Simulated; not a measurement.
# TaAl₃ seen along its three axes

TaAl₃, tetragonal, space group I4/mmm (No. 139), with a = 3.836 Å and c = 8.505 Å. The picture shows the structure after relaxing cell and atoms with r²SCAN.

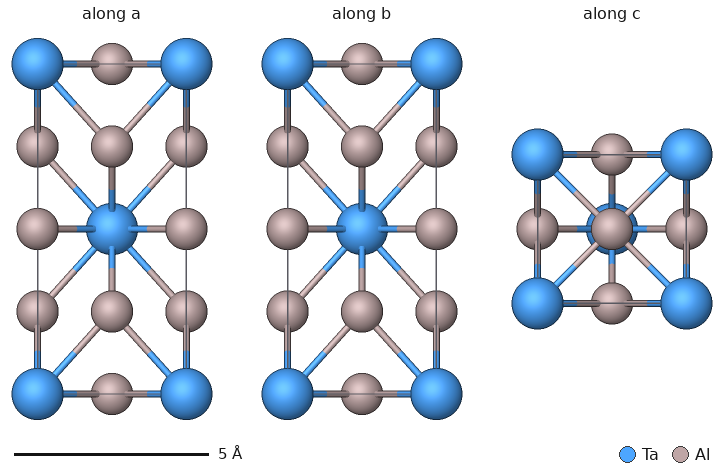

Down c the outline of the cell is a square, 3.84 Å on a side. The other two views show the cell's height c = 8.50 Å.

Atoms that lie behind one another merge in such a view: the 23 balls drawn show at 15 places down a, 15 places down b and 9 places down c.

The run says nothing on whether this crystal structure is the stable one.

Run time: 1.7 min on 1 thread of Intel Xeon Platinum 8375C at 2.90GHz (Ice Lake), shared host (cell relaxation, r2SCAN, TaAl3, 4 atoms, k-mesh 14×14×14, cutoff 500 eV).
